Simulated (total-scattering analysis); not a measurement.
# Simulated diffraction from aqueous NiBr₂, 2.0 mol/kg

The sample is aqueous NiBr₂, 2.0 mol/kg at 300 K, 933 atoms in a periodic box. The method: classical molecular dynamics, divalent ions of Li, Roberts, Chakravorty and Merz (J. Chem. Theory Comput. 9, 2733 (2013)); Joung-Cheatham ions (J. Phys. Chem. B 112, 9020 (2008)); SPC/E water (Berendsen, Grigera and Straatsma, J. Phys. Chem. 91, 6269 (1987)). The density is 1.31 g/cm³. All curves are averages over 12.5 ps.

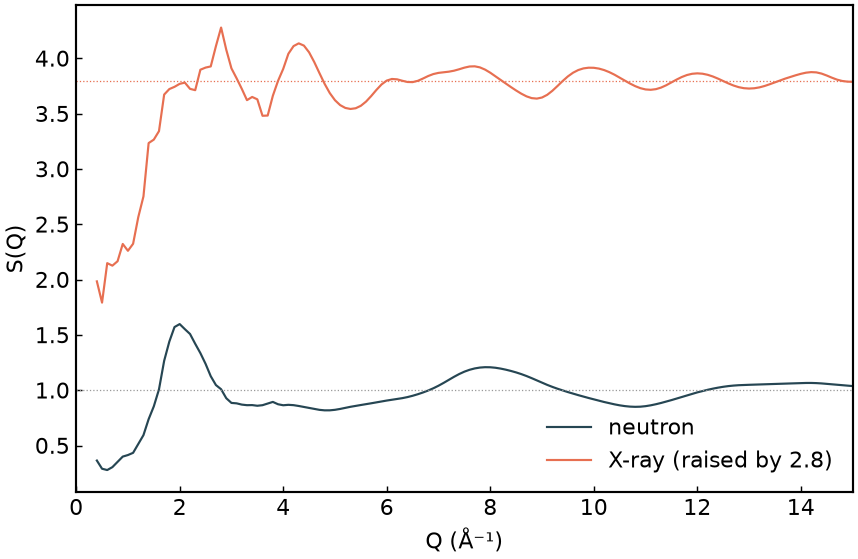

The X-ray curve is highest at Q = 2.79 Å⁻¹ (S ≈ 1.5), the neutron curve at 1.97 Å⁻¹ (S ≈ 1.6). The two differ because they weigh the pairs of atoms differently: O–O counts for 35 % with X-rays (at Q = 0, by the numbers of electrons) and 8 % with neutrons, H–H for 2 % and 44 %. For neutrons all hydrogen is taken as deuterium. A peak at 2.79 Å⁻¹, the first clear one of the X-ray curve, means a repeat length of 2π/2.79 = 2.25 Å. S(Q) may fall below zero in this (Faber–Ziman) form, because a smooth part from the difference between the atoms, ⟨f²⟩ − ⟨f⟩², is taken off first.

```
pair (the largest shares)  share for X-rays at Q = 0 (%)  share for neutrons (%)
                      H–H                            2.2                    44.4
                      O–H                           17.3                    38.6
                      O–O                           34.6                     8.4
                     Br–O                           22.2                     1.4
                     Ni–O                            8.9                     1.1
                     Br–H                            5.6                     3.3
```

Cost of the run (LAMMPS, dynamics of 21800 steps in all, Ni11H600Br22O300, 933 atoms): 2.2 min of wall time on 1 thread of Arm Neoverse N1, shared host.
